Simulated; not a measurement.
Given this structure:

```cif
data_structure
_symmetry_space_group_name_H-M 'P 1'
_symmetry_Int_Tables_number 1
_cell_length_a 3.7762
_cell_length_b 3.7762
_cell_length_c 4.9229
_cell_angle_alpha 90.000
_cell_angle_beta 90.000
_cell_angle_gamma 120.000
_cell_volume 60.80
loop_
_atom_site_label
_atom_site_type_symbol
_atom_site_fract_x
_atom_site_fract_y
_atom_site_fract_z
_atom_site_occupancy
Pt1 Pt 0.00000 0.00000 0.00000 1
Se1 Se 0.33333 0.66667 0.26048 1
Se2 Se 0.66667 0.33333 0.73952 1
```

Question: Before looking at a picture, describe the arrangement of atoms.

Answer: This is PtSe2. The structure has P-3m1 (No. 164) symmetry and a primitive hexagonal lattice. Type of structure: cadmium iodide (CdI₂, 1T) type. With Z = 1, the cell contains 1 Pt, 2 Se. Pt is surrounded by six Se in a distorted octahedral arrangement at 2.53 Å. The neighbours of Se are three Pt in a trigonal pyramidal arrangement at 2.53 Å. The bonds build PtSe2 layers parallel to (001).

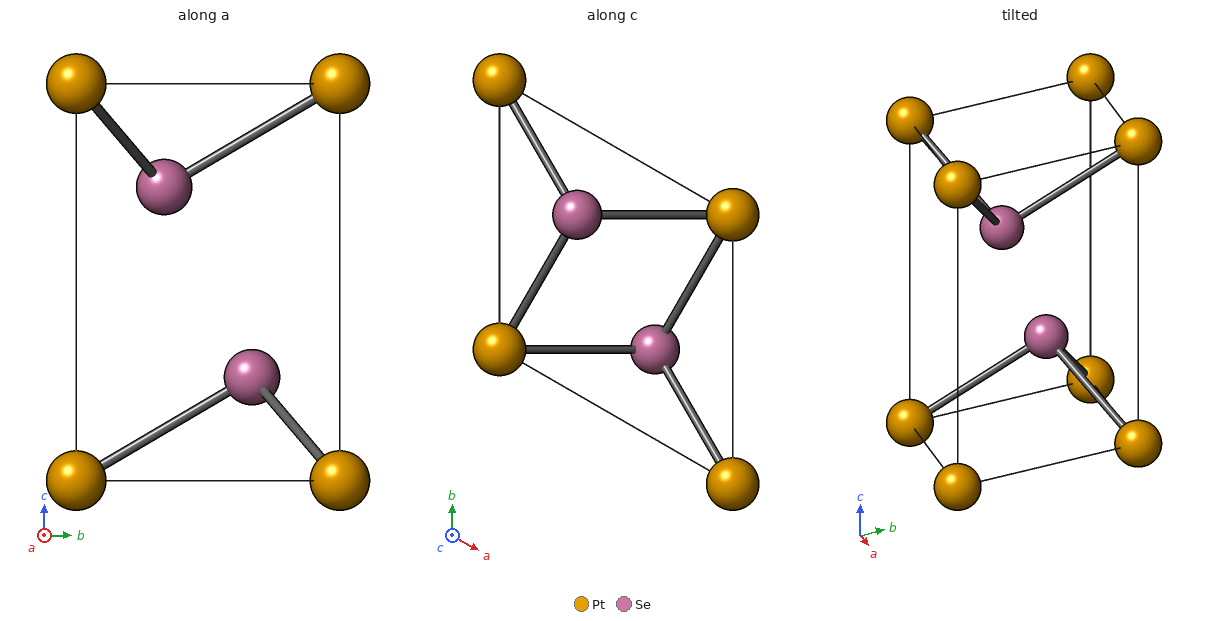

Structure drawing (ball-and-stick), viewed along the a axis, along the c axis and slightly off an axis. The frame is the conventional unit cell; atoms at its boundary are shown with their periodic copies. Colours: platinum orange, selenium pink.

Its origin is a structure as deposited in the Crystallography Open Database. It was relaxed at fixed volume with the program, DFT PBE, scalar-relativistic, plane waves, PAW.

Cost: the PBE fixed-volume relaxation behind this (3 atoms in its input) needed 17 s of wall time on 4 threads of Intel Xeon Platinum 8259CL (Skylake/Cascade Lake), with a peak memory of 0.56 GiB. Command: `dft run input.yaml --threads 4 --pin off --max-ram 9216MiB --backend cpu --events-out ev --progress --plain --runs-dir out`. The host was shared with other jobs. The program was a development build.
